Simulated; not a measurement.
# Structure of YFe₂

YFe₂ (space group Fd3̄m, No. 227), with a = 7.165 Å. The picture shows the structure after relaxing cell and atoms with PBE with D3(BJ) dispersion.

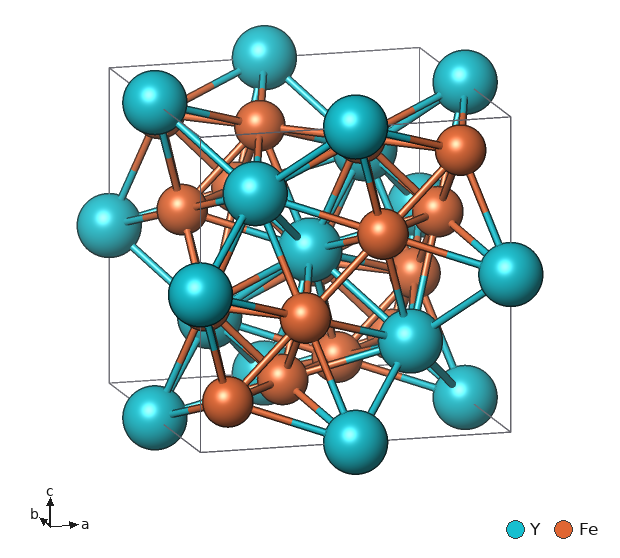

Thin lines mark the conventional cell.

Around each Y lie four Y, at the corners of a regular tetrahedron, 3.10 Å away. Around each Fe lie six Y and six Fe, at the corners of a distorted icosahedron, six at 2.53 Å and six at 2.97 Å.

The conventional cell holds 8 formula units in 367.8 Å³, which makes a density of 7.25 g/cm³.

Measured cost: 41 s on 4 threads of Arm Neoverse V1, shared host (cell relaxation, PBE+D3(BJ), spin-polarised, YFe2, 6 atoms, k-mesh 8×8×8, cutoff 420 eV).
